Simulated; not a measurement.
# LiPb: ions taken out, part 3 of 4

The task, for LiPb: relax the crystal and take Li out step by step and find the energy, voltage and change of the cell.

DFT PBE, scalar-relativistic, plane waves, PAW. The steps go on from the part before.

**11. Rough relaxation on the coarse mesh**

Input file input.yaml:

```yaml
crystal:
  lattice:
    - [7.1379779252, 0.0, 0.0]
    - [0.0, 3.5689889626, 0.0]
    - [0.0, 0.0, 3.5689889626]
  atoms:
    - { symbol: Li, position: [0.25, 0.5, 0.5] }
    - { symbol: Pb, position: [0.5, 0.0, 0.0] }
    - { symbol: Pb, position: [0.0, 0.0, 0.0] }
basis:
  ecutwfc: 420
kpoints:
  mp_grid: { grid: [4, 6, 6] }
hamiltonian:
  xc: pbe
scf:
  occupations: { method: gaussian, width: 0.1 }
output:
  forces: true
  stress: true
  eigenvalues: true
relax:
  adjacent_minimum: "off"
  f_tol: 0.0325
  max_steps: 70
  cell: { stress_tol: 0.24 }
```

Launch:

```
$ dft run input.yaml --threads 2 --pin off --max-ram 5120MiB --backend cpu --events-out ev --progress --plain --runs-dir out
```

The program printed:

```text
Warning: RAYON_NUM_THREADS=2 ignored (pool sized by the plan → 2); use --threads N
Engine: dft, aarch64-unknown-linux-gnu
Pseudopotentials: kind: paw
Pseudopotential: Li, paw, valence charge 3, recommended cutoff 420 eV (normal), Li.paw
Pseudopotential: Pb, paw, valence charge 14, recommended cutoff 420 eV (normal), Pb.paw
Functional definition: PBE
  parameter kappa = 0.804
  parameter beta = 0.06672455060314922
  exchange = pbe_x(kappa = kappa, mu = beta*pi^2/3)
  correlation = pbe_c(beta = beta)
Crystal: 3 atoms, lattice volume = 90.921 Å³
Basis set: ecut = 420 eV, 1779 PW (Γ), exchange–correlation on 96×48×48 points (8 copies of the dense FFT grid, shifted against one another)
Bands: 20, of which v1, the nominal top of the filled ones, is band 16 counted from 1 (15 counted from 0)
Symmetry: 16 space group operations
Space group: P4/mmm (ITA 123), of the structure as read, at distance tolerance 4.5e-5 Å
k-points: 30 of 144
Non-local potential: Li, projectors of the file, l = 0: 3, l = 1: 2, l = 2: 1
Non-local potential: Pb, projectors of the file, l = 0: 2, l = 1: 2, l = 2: 2, l = 3: 2
PAW form: soft (Blöchl's): semilocal exchange-correlation on the pseudo side does not see the compensation charge
PAW one-centre angular grid: Li, 110 points (default); XC on 64 Gauss nodes
PAW one-centre angular grid: Pb, 590 points (default); XC on 64 Gauss nodes
Initial density: superposition of atomic densities (neutral atoms: chi_scale 0, normalization atom), corrected by the library's trained network
Initial wavefunctions: pseudopotential atomic-orbital guess
Functional: x = pbe(κ = 0.804, μ = 0.2195149727645171), c = pbe(β = 0.06672455060314922)
SCF iter   1: F=—  HF=-24017.766490 eV  |F-HF|=—  |Δ(HF+E_count)|=         —  Δρ=8.96e-4  dr2=1.43e-3  ethr=1.77e-3  ⟨swp⟩=6.1  Hψ=2913  notcnv=0
preconditioner: auto → LDOS  [metal: Δε(μ)=0.052 eV  Ē_g=16.010 eV  σ=0.100 eV  W_gap=0.28  n_scr=16 (ndim 8)  ℏωp=21.0 eV  f_vac=0.019  D(μ)=1.14/eV (n_scr^D=2)  β→1.0]
SCF iter   2: F=—  HF=-24017.764108 eV  |F-HF|=—  |Δ(HF+E_count)|=   2.38e-3  Δρ=4.70e-4  dr2=2.46e-4  ethr=4.61e-6  ⟨swp⟩=2.1  Hψ=1281  notcnv=0
SCF iter   3: F=—  HF=-24017.764042 eV  |F-HF|=—  |Δ(HF+E_count)|=   6.63e-5  Δρ=1.90e-4  dr2=2.75e-5  ethr=7.94e-7  ⟨swp⟩=2.0  Hψ=1027  notcnv=0
SCF iter   4: F=—  HF=-24017.764021 eV  |F-HF|=—  |Δ(HF+E_count)|=   2.07e-5  Δρ=2.87e-5  dr2=9.72e-7  ethr=8.86e-8  ⟨swp⟩=2.0  Hψ=1020  notcnv=0
SCF iter   5: F=—  HF=-24017.764022 eV  |F-HF|=—  |Δ(HF+E_count)|=   1.01e-6  Δρ=1.33e-5  dr2=2.92e-7  ethr=3.14e-9  ⟨swp⟩=2.0  Hψ=1024  notcnv=0
SCF iter   6: F=-24017.764022 eV  HF=-24017.764022 eV  |F-HF|=5.80e-9  |Δ(HF+E_count)|=   3.71e-8  Δρ=3.62e-6  dr2=1.94e-8  ethr=3.23e-10  ⟨swp⟩=6.7  Hψ=2762  notcnv=0
SCF 1 converged in 6 iterations: F = -24017.764022 eV  dr2 = 1.94e-8
relax step   1: F+E_penalty+E_count = -24017.76402230 eV  Δ(F+E_penalty+E_count) = +0.000e0 eV  max|allowed force component| = 2.569e-1 eV/Å  Δτ_max = 0.0000 Å  P = -2.516 GPa  Ω = 90.921 Å³  (6 SCF iters, dr2 threshold 1.00e-7 eV, accepted)
Crystal: 3 atoms, lattice volume = 80.582 Å³
Basis set: ecut = 420 eV, 1563 PW (Γ), exchange–correlation on 96×48×48 points (8 copies of the dense FFT grid, shifted against one another)
Initial density: handed on by an earlier stage of this run
Initial wavefunctions: those handed on with the density
iter 1 solved again at ethr=1.70e-4 eV; its pass at ethr=3.10e-3 eV (dr2=5.26e-2 eV) is discarded
SCF iter   1: F=—  HF=-24017.923537 eV  |F-HF|=—  |Δ(HF+E_count)|=         —  Δρ=6.31e-3  dr2=5.17e-2  ethr=1.70e-4  ⟨swp⟩=1.0  Hψ=3828  notcnv=0
preconditioner: auto → none  [insulator: Δε(μ)=0.120 eV  Ē_g=16.327 eV  σ=0.100 eV  W_gap=0.60  n_scr=16 (ndim 8)  ℏωp=22.3 eV  f_vac=0.000  D(μ)=0.76/eV (n_scr^D=2)  ε∞_Penn≈2.9]
SCF iter   2: F=—  HF=-24017.923846 eV  |F-HF|=—  |Δ(HF+E_count)|=   3.09e-4  Δρ=4.33e-3  dr2=5.01e-2  ethr=1.67e-4  ⟨swp⟩=2.5  Hψ=1211  notcnv=0
SCF iter   3: F=—  HF=-24017.913644 eV  |F-HF|=—  |Δ(HF+E_count)|=   1.02e-2  Δρ=2.54e-3  dr2=2.22e-3  ethr=1.62e-4  ⟨swp⟩=3.1  Hψ=1121  notcnv=0
SCF iter   4: F=—  HF=-24017.913712 eV  |F-HF|=—  |Δ(HF+E_count)|=   6.75e-5  Δρ=2.40e-4  dr2=2.91e-5  ethr=7.16e-6  ⟨swp⟩=1.9  Hψ=651  notcnv=0
SCF iter   5: F=—  HF=-24017.913706 eV  |F-HF|=—  |Δ(HF+E_count)|=   6.13e-6  Δρ=2.73e-5  dr2=7.16e-7  ethr=9.38e-8  ⟨swp⟩=3.0  Hψ=1060  notcnv=0
SCF iter   6: F=-24017.913706 eV  HF=-24017.913706 eV  |F-HF|=2.75e-8  |Δ(HF+E_count)|=   1.56e-7  Δρ=9.42e-6  dr2=4.68e-8  ethr=9.68e-10  ⟨swp⟩=6.7  Hψ=2937  notcnv=0
SCF 2 converged in 6 iterations: F = -24017.913706 eV  dr2 = 4.68e-8
relax step   2: F+E_penalty+E_count = -24017.91370601 eV  Δ(F+E_penalty+E_count) = -1.497e-1 eV  max|allowed force component| = 2.687e-2 eV/Å  Δτ_max = 0.1414 Å  P = -0.077 GPa  Ω = 80.582 Å³  energy of the carried Pulay correction = +1.076e-3 eV  (6 SCF iters, dr2 threshold 3.00e-7 eV, accepted)
Crystal: 3 atoms, lattice volume = 80.344 Å³
Basis set: ecut = 420 eV, 1555 PW (Γ), exchange–correlation on 96×48×48 points (8 copies of the dense FFT grid, shifted against one another)
iter 1 solved again at ethr=8.24e-7 eV; its pass at ethr=3.10e-3 eV (dr2=2.56e-4 eV) is discarded
SCF iter   1: F=—  HF=-24017.914698 eV  |F-HF|=—  |Δ(HF+E_count)|=         —  Δρ=5.26e-4  dr2=1.93e-4  ethr=8.24e-7  ⟨swp⟩=2.4  Hψ=3855  notcnv=0
preconditioner: auto → Kerker (q_TF=auto, 2.328 Å⁻¹)  [metal: Δε(μ)=0.088 eV  Ē_g=16.373 eV  σ=0.100 eV  W_gap=0.43  n_scr=16 (ndim 8)  ℏωp=22.3 eV  f_vac=0.002  D(μ)=0.59/eV (n_scr^D=2)]
SCF iter   2: F=—  HF=-24017.914656 eV  |F-HF|=—  |Δ(HF+E_count)|=   4.22e-5  Δρ=3.10e-4  dr2=8.92e-5  ethr=6.21e-7  ⟨swp⟩=1.0  Hψ=600  notcnv=0
SCF iter   3: F=—  HF=-24017.914641 eV  |F-HF|=—  |Δ(HF+E_count)|=   1.51e-5  Δρ=4.81e-5  dr2=5.62e-6  ethr=2.88e-7  ⟨swp⟩=2.4  Hψ=855  notcnv=0
SCF iter   4: F=—  HF=-24017.914640 eV  |F-HF|=—  |Δ(HF+E_count)|=   1.02e-6  Δρ=1.47e-5  dr2=7.16e-7  ethr=1.81e-8  ⟨swp⟩=2.2  Hψ=773  notcnv=0
SCF iter   5: F=-24017.914639 eV  HF=-24017.914639 eV  |F-HF|=9.65e-9  |Δ(HF+E_count)|=   1.04e-7  Δρ=3.65e-6  dr2=2.88e-8  ethr=9.68e-10  ⟨swp⟩=6.2  Hψ=2555  notcnv=0
SCF 3 converged in 5 iterations: F = -24017.914639 eV  dr2 = 2.88e-8
relax step   3: F+E_penalty+E_count = -24017.91463946 eV  Δ(F+E_penalty+E_count) = -9.335e-4 eV  max|allowed force component| = 4.508e-2 eV/Å  Δτ_max = 0.0078 Å  P = +0.041 GPa  Ω = 80.344 Å³  energy of the carried Pulay correction = +1.103e-3 eV  (5 SCF iters, dr2 threshold 3.00e-7 eV, accepted)
Crystal: 3 atoms, lattice volume = 80.307 Å³
iter 1 solved again at ethr=2.97e-7 eV; its pass at ethr=3.10e-3 eV (dr2=9.22e-5 eV) is discarded
SCF iter   1: F=—  HF=-24017.915153 eV  |F-HF|=—  |Δ(HF+E_count)|=         —  Δρ=4.78e-4  dr2=9.56e-5  ethr=2.97e-7  ⟨swp⟩=2.5  Hψ=3504  notcnv=0
preconditioner: auto → Kerker (q_TF=auto, 2.328 Å⁻¹)  [metal: Δε(μ)=0.064 eV  Ē_g=16.379 eV  σ=0.100 eV  W_gap=0.33  n_scr=16 (ndim 8)  ℏωp=22.3 eV  f_vac=0.001  D(μ)=0.75/eV (n_scr^D=2)]
SCF iter   2: F=—  HF=-24017.915118 eV  |F-HF|=—  |Δ(HF+E_count)|=   3.41e-5  Δρ=2.60e-4  dr2=3.94e-5  ethr=2.97e-7  ⟨swp⟩=1.0  Hψ=600  notcnv=0
SCF iter   3: F=—  HF=-24017.915114 eV  |F-HF|=—  |Δ(HF+E_count)|=   4.66e-6  Δρ=4.32e-5  dr2=6.60e-6  ethr=1.27e-7  ⟨swp⟩=1.1  Hψ=602  notcnv=0
SCF iter   4: F=—  HF=-24017.915113 eV  |F-HF|=—  |Δ(HF+E_count)|=   1.07e-6  Δρ=1.91e-5  dr2=1.50e-6  ethr=2.13e-8  ⟨swp⟩=1.9  Hψ=647  notcnv=0
SCF iter   5: F=-24017.915112 eV  HF=-24017.915112 eV  |F-HF|=3.98e-8  |Δ(HF+E_count)|=   3.24e-7  Δρ=5.11e-6  dr2=5.81e-8  ethr=4.10e-10  ⟨swp⟩=4.7  Hψ=2869  notcnv=0
SCF 4 converged in 5 iterations: F = -24017.915112 eV  dr2 = 5.81e-8
relax step   4: F+E_penalty+E_count = -24017.91511239 eV  Δ(F+E_penalty+E_count) = -4.729e-4 eV  max|allowed force component| = 2.411e-3 eV/Å  Δτ_max = 0.0098 Å  P = +0.047 GPa  Ω = 80.307 Å³  energy of the carried Pulay correction = +1.108e-3 eV  (5 SCF iters, dr2 threshold 1.27e-7 eV, accepted)
Initial wavefunctions: pseudopotential atomic-orbital guess (no wavefunctions were taken with the density)
iter 1 solved again at ethr=4.16e-7 eV; its pass at ethr=3.10e-3 eV (dr2=1.29e-4 eV) is discarded
SCF iter   1: F=—  HF=-24017.914236 eV  |F-HF|=—  |Δ(HF+E_count)|=         —  Δρ=1.40e-4  dr2=2.95e-6  ethr=4.16e-7  ⟨swp⟩=3.6  Hψ=4650  notcnv=0
preconditioner: auto → Kerker (q_TF=auto, 2.328 Å⁻¹)  [metal: Δε(μ)=0.065 eV  Ē_g=16.377 eV  σ=0.100 eV  W_gap=0.33  n_scr=16 (ndim 8)  ℏωp=22.3 eV  f_vac=0.001  D(μ)=0.75/eV (n_scr^D=2)]
SCF iter   2: F=—  HF=-24017.914219 eV  |F-HF|=—  |Δ(HF+E_count)|=   1.70e-5  Δρ=7.24e-5  dr2=7.24e-7  ethr=9.53e-9  ⟨swp⟩=2.4  Hψ=1073  notcnv=0
SCF iter   3: F=—  HF=-24017.914219 eV  |F-HF|=—  |Δ(HF+E_count)|=   7.35e-7  Δρ=9.12e-6  dr2=2.78e-8  ethr=2.34e-9  ⟨swp⟩=2.4  Hψ=1031  notcnv=0
SCF iter   4: F=—  HF=-24017.914219 eV  |F-HF|=—  |Δ(HF+E_count)|=   9.77e-9  Δρ=8.46e-7  dr2=2.31e-9  ethr=8.98e-11  ⟨swp⟩=2.5  Hψ=885  notcnv=0
SCF iter   5: F=-24017.914219 eV  HF=-24017.914219 eV  |F-HF|=2.00e-10  |Δ(HF+E_count)|=  7.64e-11  Δρ=4.63e-7  dr2=5.47e-10  ethr=2.23e-12  ⟨swp⟩=5.3  Hψ=2479  notcnv=0
SCF 5 converged in 5 iterations: F = -24017.914219 eV  dr2 = 5.47e-10
relax step   5: F+E_penalty+E_count = -24017.91421937 eV  Δ(F+E_penalty+E_count) = +8.930e-4 eV  max|allowed force component| = 2.542e-3 eV/Å  Δτ_max = 0.0000 Å  P = +0.038 GPa  Ω = 80.307 Å³  stress off target by 6.06e-2 GPa  SCF on the basis re-selected at this cell (its energy is not comparable with the rows above)  (5 SCF iters)
basis re-selected at this cell: Δ(F+E_penalty+E_count) = +8.930e-4 eV, ΔP = -0.008 GPa vs the last step (what re-selecting the basis moved, of the pressure what is left beyond the Pulay correction that the steps carried, after the strain that the cell walked since its last selection, with what the two solves' SCF thresholds leave and, on support functions, any second-order correction that the steps lacked; it is no measure of the basis error at this ecutwfc). This SCF's stress stands 6.06e-2 GPa from its target on what of the cell is left free (relax.cell.stress_tol is 2.40e-1 GPa) and its largest allowed force component is 2.54e-3 eV/Å (relax.f_tol is 3.25e-2 eV/Å): within both
SCF converged after 5 iterations
Free energy (F): -24017.914219 eV
Harris-Foulkes:  -24017.914219 eV  (|F-HF|=2.00e-10)
Internal energy: -24017.910491 eV  (E = F + TS)
E sigma→0 (E₀):  -24017.912355 eV
Entropy (-TS):   -0.003729 eV (-1.243 meV/atom)
Fermi energy:    8.134898 eV
--- Per-component energies (eV) ---
  E_band       = -213.041821
  E_kinetic    = 600.482896
  E_local      = -2423.766176  (includes V_loc(G=0)·N_el)
  E_nonlocal   = 665.968741
  E_hartree    = 954.258692
  E_xc         = -451.102408
  E_vxc        = -277.506225  (∫ρ·V_xc dr)
  E_paw        = -20834.830616  (= ΣΔE_a)
  E_vpaw       = -686.738524  (= ΣTr[D̂ρ^β])
  E_aug_tail   = 0.000104  (compensation charges beyond the density's cutoff)
  E_ewald      = -2528.921724
  E_smearing   = -0.003729  (= −TS)
  E_closure    = -0.000000  (closes the sum)
  Σ components = -24017.914219   (vs F -24017.914219, Δ=0.00e0)
--- Forces (eV/Å), atoms counted from 1 ---
  atom   1  Li    -0.00000000     0.00000000     0.00000000
  atom   2  Pb     0.00254197    -0.00000000     0.00000000
  atom   3  Pb    -0.00254197     0.00000000     0.00000000
  max |Σ_I F_I| component: 4.34e-19 eV/Å
--- Stress (GPa, compression-positive) ---
        0.060554       0.000000       0.000000
        0.000000       0.027085       0.000000
        0.000000       0.000000       0.027085
  P = ⅓ Tr σ = 0.0382 GPa (0.382 kbar)
--- Band table (eV; the first three rows and the last of 30) ---
  k-point 0: bands = ["-38.2837", "-8.7564", "-8.7236", "-8.7034", "-8.4842", "-8.4842", "-8.4498", "-8.3759", "-8.3759", "-8.3565", "-8.3470", "-2.3821", "-0.6603", "4.4082", "11.2312", "11.7932", "11.7932", "13.9876", "13.9876", "14.5333"]
  k-point 1: bands = ["-38.2832", "-8.7457", "-8.6555", "-8.6531", "-8.5196", "-8.4810", "-8.4136", "-8.4020", "-8.3825", "-8.3744", "-8.3713", "-2.0623", "-0.3380", "4.7127", "9.1294", "10.7959", "11.8537", "12.1882", "14.3611", "14.3875"]
  k-point 2: bands = ["-38.2823", "-8.7346", "-8.5893", "-8.5888", "-8.5112", "-8.4745", "-8.4559", "-8.4339", "-8.4215", "-8.3691", "-8.3028", "-1.1978", "0.5525", "5.4568", "5.9937", "7.5749", "12.1242", "12.7772", "13.2355", "15.3791"]
  k-point 29: bands = ["-38.2800", "-8.5974", "-8.5829", "-8.5753", "-8.5753", "-8.5254", "-8.5005", "-8.5005", "-8.3121", "-8.2163", "-8.2109", "1.7839", "2.3331", "6.7465", "6.7465", "6.9873", "6.9873", "10.7587", "11.3519", "11.6543"]
--- Relaxed structure (4 steps of the walk, 4 accepted, 1 SCFs on fresh bases) ---
  F+E_penalty+E_count = -24017.91421937 eV   max|allowed force component| = 2.542e-3 eV/Å   (the final SCF, on the basis selected at the relaxed cell)
  cell:  # Å, volume = 80.3069 Å³
    - [6.956307812320683, -2.812645362158366e-32, 0.0]
    - [-1.406322681079183e-32, 3.3977164972272984, 0.0]
    - [0.0, 0.0, 3.3977164972272984]
  atoms:
    - { symbol: Li, position: [0.24999999999999997, 0.49999999999999994, 0.49999999999999994] }
    - { symbol: Pb, position: [0.5200936938620192, 2.1585159994265715e-33, 0.0] }
    - { symbol: Pb, position: [-0.020093693862019278, -2.1585159994265718e-33, 0.0] }
```

Wall time 6.9 s (2 threads of Arm Neoverse V2, shared host); peak memory 0.41 GiB.

Step by step:

```
step  energy from step 1 (eV/cell)  largest force component (eV/Å)  pressure (GPa)  volume (Å³)
   1                        0.0000                          0.2569           -2.52        90.92
   2                       -0.1497                          0.0269           -0.08        80.58
   3                       -0.1506                          0.0451            0.04        80.34
   4                       -0.1511                          0.0024            0.05        80.31
   5                       -0.1502                          0.0025            0.04        80.31
```

Step 1 is the start. Step 5 repeats the geometry before on a plane-wave basis chosen anew for that cell, so the energy can jump there without any move; the table keeps such jumps.

| input's cell | before | after | change |
| --- | --- | --- | --- |
| a (Å) | 7.138 | 6.956 | -2.5 % |
| b (Å) | 3.569 | 3.398 | -4.8 % |
| c (Å) | 3.569 | 3.398 | -4.8 % |
| volume (Å³/atom) | 30.31 | 26.77 | -11.7 % |

The largest move, 0.14 Å, apart from the change of the cell, is shared by several atoms, Pb3 among them.

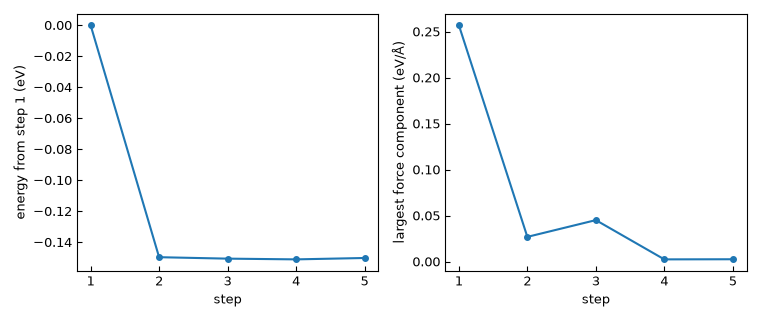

How energy and force went from step to step.

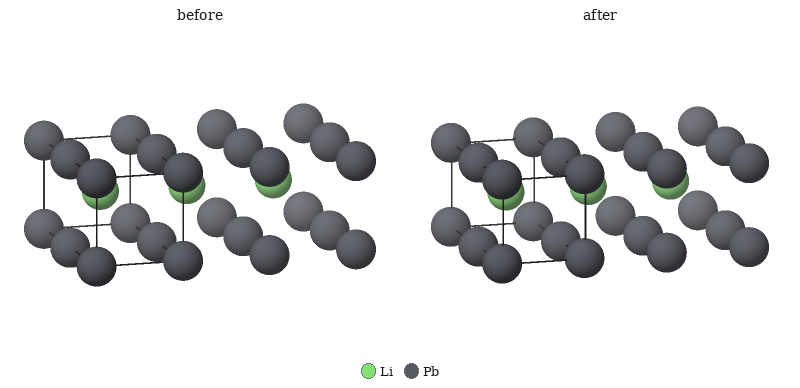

Before and after, at one scale, seen slightly off an axis. 1×3×1 cells are drawn; atoms on the faces stand again on the opposite ones.

[end of part 3 of 4]
